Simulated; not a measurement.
# BH (triplet): RPA-PBE over vertical spin and charge gaps, cc-pVQZ

Aim: run BH (triplet) with these functionals over vertical spin and charge gaps, and hold them against the top wave-function level at the same points.

Method: cc-pVQZ, all electrons in the functionals, frozen cores in the correlation of double hybrids and RPA; program: unnamed code, Gaussian basis.

To be run: RPA-PBE, at charge 0, triplet; charge 0, singlet; charge 0, quintet; charge 1, doublet; charge 1, quartet.

### 1 The geometry

The geometry is a PBE0/def2-TZVP stationary point (not a proven minimum).

2 atoms, charge 0, spin multiplicity 3.

Atoms are counted from 1 here; the program's logs count them from 0.

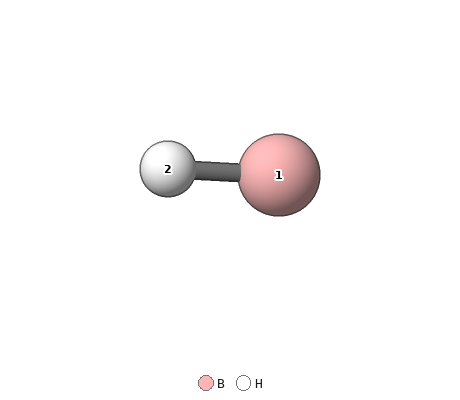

The structure; boron pink, hydrogen white; atoms are numbered from 1 in the order of the file.

No dispersion term is added.

The geometry shown and the zero of energy belong to the point charge 0, triplet. The yardstick, FCI, and other wave-function levels (R restricted, U unrestricted, valence and pair active spaces) come from earlier runs.

### 2 RPA-PBE, charge 0, triplet

in.yaml

```yaml
crystal:
  periodic: [false, false, false]
  atoms:
    - {symbol: B, position_ang: [0.000000, 0.000000, 0.000000]}
    - {symbol: H, position_ang: [0.000000, 0.000000, 1.194000]}
basis:
  gaussian: {orbitals: cc-pVQZ}
magnetization: {spin_polarized: true, initial_magnetization: 2}
hamiltonian: {xc: {name: PBE}}
correlation: {method: rpa, electrons: outside_noble_gas}
```

Run with:

```bash
dft run in.yaml --threads 1 --pin off --events-out ev --progress --plain --max-ram 2393MiB
```

Output:

```text
Functional definition: PBE
  name "PBE"
  cite "Perdew, Burke & Ernzerhof, Phys. Rev. Lett. 77, 3865 (1996) doi:10.1103/PhysRevLett.77.3865"
  parent pbe
  parameter kappa = 0.804
  parameter beta = 0.06672455060314922
  exchange = pbe_x(kappa = kappa, mu = beta*pi^2/3)
  correlation = pbe_c(beta = beta)
506 factors; integrals over basis functions are off by at most 8.9e-4 eV
mean field evaluation 1: about -685.2805 eV, gradient 9.1e0 eV
mean field evaluation 2: about -685.2783 eV, gradient 9.1e0 eV
mean field evaluation 4: about -685.8849 eV, gradient 3.3e-1 eV
mean field evaluation 8: about -685.8856 eV, gradient 4.3e-3 eV
mean field evaluation 16: about -685.8906 eV, gradient 5.8e-2 eV
mean field evaluation 32: about -685.8856 eV, gradient 7.0e-6 eV
mean field -685.88560567 eV, -25.2058310983 hartree, gradient 7.0e-6 eV, S^2 2.001152; 4 other end points of the search recorded, 0 dependent functions left out
1 core orbitals not correlated: weight in the atoms' cores, before any rotation towards them, 1.000 or more for the frozen orbitals, at most 0.000 for the correlated occupied ones
reference -683.33064189 eV, -25.1119379112 hartree; 3, 1 occupied and 81, 83 virtual orbitals, 506 factors
Total energy: -687.40997599 eV, -25.2618506745 hartree
```

It took 1.6 s on 1 thread of Intel Xeon Platinum 8259CL at 2.50GHz, shared host.

From the report: ⟨S²⟩ of the determinant 2.001 (pure triplet: 2.00).

### 3 RPA-PBE, charge 0, singlet

Edit in.yaml of step 2 so:

```diff
@@ -7,3 +7,3 @@
   gaussian: {orbitals: cc-pVQZ}
-magnetization: {spin_polarized: true, initial_magnetization: 2}
+magnetization: {spin_polarized: true, initial_magnetization: 0}
 hamiltonian: {xc: {name: PBE}}
```

Launched as before.

Output:

```text
Functional definition: PBE
  name "PBE"
  cite "Perdew, Burke & Ernzerhof, Phys. Rev. Lett. 77, 3865 (1996) doi:10.1103/PhysRevLett.77.3865"
  parent pbe
  parameter kappa = 0.804
  parameter beta = 0.06672455060314922
  exchange = pbe_x(kappa = kappa, mu = beta*pi^2/3)
  correlation = pbe_c(beta = beta)
506 factors; integrals over basis functions are off by at most 8.9e-4 eV
mean field evaluation 1: about -686.3491 eV, gradient 7.5e0 eV
mean field evaluation 2: about -686.3478 eV, gradient 7.5e0 eV
mean field evaluation 4: about -686.7920 eV, gradient 7.6e-1 eV
mean field evaluation 8: about -686.7959 eV, gradient 8.1e-4 eV
mean field evaluation 16: about -686.8110 eV, gradient 5.0e-1 eV
mean field evaluation 32: about -686.7959 eV, gradient 8.5e-4 eV
mean field -686.81327455 eV, -25.2399223008 hartree, gradient 2.3e-6 eV, S^2 0.190935; 6 other end points of the search recorded, 0 dependent functions left out
1 core orbitals not correlated: weight in the atoms' cores, before any rotation towards them, 1.000 or more for the frozen orbitals, at most 0.000 for the correlated occupied ones
reference -683.81233043 eV, -25.1296396385 hartree; 2, 2 occupied and 82, 82 virtual orbitals, 506 factors
Total energy: -688.65378160 eV, -25.3075596873 hartree
```

It took 2.1 s on 1 thread of Intel Xeon Platinum 8259CL at 2.50GHz, shared host.

From the report: ⟨S²⟩ of the determinant 0.191 (pure singlet: 0.00).

From charge 0, triplet: -1.244 eV.

### 4 RPA-PBE, charge 0, quintet

Edit in.yaml of step 3 so:

```diff
@@ -7,3 +7,3 @@
   gaussian: {orbitals: cc-pVQZ}
-magnetization: {spin_polarized: true, initial_magnetization: 0}
+magnetization: {spin_polarized: true, initial_magnetization: 4}
 hamiltonian: {xc: {name: PBE}}
```

Same command.

Output:

```text
Functional definition: PBE
  name "PBE"
  cite "Perdew, Burke & Ernzerhof, Phys. Rev. Lett. 77, 3865 (1996) doi:10.1103/PhysRevLett.77.3865"
  parent pbe
  parameter kappa = 0.804
  parameter beta = 0.06672455060314922
  exchange = pbe_x(kappa = kappa, mu = beta*pi^2/3)
  correlation = pbe_c(beta = beta)
506 factors; integrals over basis functions are off by at most 8.9e-4 eV
mean field evaluation 1: about -678.8068 eV, gradient 8.1e0 eV
mean field evaluation 2: about -678.8067 eV, gradient 8.1e0 eV
mean field evaluation 4: about -679.4062 eV, gradient 1.8e-1 eV
mean field evaluation 8: about -679.4061 eV, gradient 3.7e-3 eV
mean field -679.40607797 eV, -24.9677128475 hartree, gradient 1.2e-6 eV, S^2 6.000005; 0 other end points of the search recorded, 0 dependent functions left out
1 core orbitals not correlated: weight in the atoms' cores, before any rotation towards them, 1.000 or more for the frozen orbitals, at most 0.000 for the correlated occupied ones
reference -677.89365970 eV, -24.9121325013 hartree; 4, 0 occupied and 80, 84 virtual orbitals, 506 factors
Total energy: -680.72687239 eV, -25.0162511472 hartree
```

It took 1.2 s on 1 thread of Intel Xeon Platinum 8259CL at 2.50GHz, shared host.

From the report: ⟨S²⟩ of the determinant 6.000 (pure quintet: 6.00).

From charge 0, triplet: +6.683 eV.

### 5 RPA-PBE, charge 1, doublet

Edit in.yaml of step 4 so:

```diff
@@ -7,3 +7,4 @@
   gaussian: {orbitals: cc-pVQZ}
-magnetization: {spin_polarized: true, initial_magnetization: 4}
+total_charge: 1
+magnetization: {spin_polarized: true, initial_magnetization: 1}
 hamiltonian: {xc: {name: PBE}}
```

Same command.

Output:

```text
Functional definition: PBE
  name "PBE"
  cite "Perdew, Burke & Ernzerhof, Phys. Rev. Lett. 77, 3865 (1996) doi:10.1103/PhysRevLett.77.3865"
  parent pbe
  parameter kappa = 0.804
  parameter beta = 0.06672455060314922
  exchange = pbe_x(kappa = kappa, mu = beta*pi^2/3)
  correlation = pbe_c(beta = beta)
506 factors; integrals over basis functions are off by at most 8.9e-4 eV
mean field evaluation 1: about -676.5907 eV, gradient 9.9e0 eV
mean field evaluation 2: about -676.5892 eV, gradient 9.9e0 eV
mean field evaluation 4: about -677.2427 eV, gradient 7.0e-1 eV
mean field evaluation 8: about -677.2461 eV, gradient 2.1e-3 eV
mean field -677.24611273 eV, -24.8883355888 hartree, gradient 2.7e-6 eV, S^2 0.751434; 0 other end points of the search recorded, 0 dependent functions left out
1 core orbitals not correlated: weight in the atoms' cores, before any rotation towards them, 1.000 or more for the frozen orbitals, at most 0.000 for the correlated occupied ones
reference -675.31441662 eV, -24.8173470664 hartree; 2, 1 occupied and 82, 83 virtual orbitals, 506 factors
Total energy: -678.62181817 eV, -24.9388918314 hartree
```

Run time: 1.1 s. Hardware: 1 thread of Intel Xeon Platinum 8259CL at 2.50GHz, shared host.

From the report: ⟨S²⟩ of the determinant 0.751 (pure doublet: 0.75).

From charge 0, triplet: +8.788 eV.

### 6 RPA-PBE, charge 1, quartet

Edit in.yaml of step 5 so:

```diff
@@ -8,3 +8,3 @@
 total_charge: 1
-magnetization: {spin_polarized: true, initial_magnetization: 1}
+magnetization: {spin_polarized: true, initial_magnetization: 3}
 hamiltonian: {xc: {name: PBE}}
```

Launched as before.

Output:

```text
Functional definition: PBE
  name "PBE"
  cite "Perdew, Burke & Ernzerhof, Phys. Rev. Lett. 77, 3865 (1996) doi:10.1103/PhysRevLett.77.3865"
  parent pbe
  parameter kappa = 0.804
  parameter beta = 0.06672455060314922
  exchange = pbe_x(kappa = kappa, mu = beta*pi^2/3)
  correlation = pbe_c(beta = beta)
506 factors; integrals over basis functions are off by at most 8.9e-4 eV
mean field evaluation 1: about -669.8857 eV, gradient 6.5e0 eV
mean field evaluation 2: about -669.8820 eV, gradient 6.6e0 eV
mean field evaluation 4: about -670.2160 eV, gradient 1.5e-1 eV
mean field evaluation 8: about -670.2159 eV, gradient 1.9e-3 eV
mean field evaluation 16: about -670.2159 eV, gradient 4.5e-2 eV
mean field -670.21591064 eV, -24.6299804275 hartree, gradient 3.5e-6 eV, S^2 3.750005; 4 other end points of the search recorded, 0 dependent functions left out
1 core orbitals not correlated: weight in the atoms' cores, before any rotation towards them, 1.000 or more for the frozen orbitals, at most 0.000 for the correlated occupied ones
reference -669.16477428 eV, -24.5913518784 hartree; 3, 0 occupied and 81, 84 virtual orbitals, 506 factors
Total energy: -671.40822382 eV, -24.6737971286 hartree
```

It took 1.4 s on 1 thread of Intel Xeon Platinum 8259CL at 2.50GHz, shared host.

From the report: ⟨S²⟩ of the determinant 3.750 (pure quartet: 3.75).

From charge 0, triplet: +16.002 eV.

### 7 The comparison

The yardstick is full CI for this spin, exact in this basis with these frozen cores. It comes from earlier runs at the same points. Energies in eV, counted from charge 0, triplet; blanks weren't run or aren't comparable.

| level | triplet to singlet | triplet to quintet | ionisation to the doublet cation | ionisation to the quartet cation |
| --- | --- | --- | --- | --- |
| FCI | -1.309 |  | 8.447 | 15.714 |
| RPA-PBE | -1.244 | 6.683 | 8.788 | 16.002 |

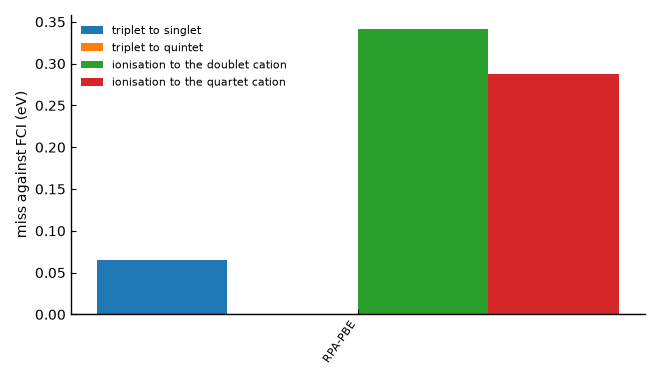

Misses of the gaps against FCI.

Largest miss and mean time a point (FCI took 21 s a point; shared hosts):

| level | largest miss (eV) | where | time a point |
| --- | --- | --- | --- |
| RPA-PBE | +0.341 | ionisation to the doublet cation | 1.5 s |

### 8 Outcome

```
                             quantity                                         value
              triplet to singlet, FCI                                     -1.309 eV
ionisation to the doublet cation, FCI                                      8.447 eV
ionisation to the quartet cation, FCI                                     15.714 eV
                largest miss, RPA-PBE  +0.341 eV (ionisation to the doublet cation)
```

In words: Misses are known at 3 of 4 points at best, and only functionals with that many are ranked. RPA-PBE strays by up to 0.341 eV, at ionisation to the doublet cation. Functionals and the yardstick converge differently with the basis, so part of each miss in cc-pVQZ is the basis.
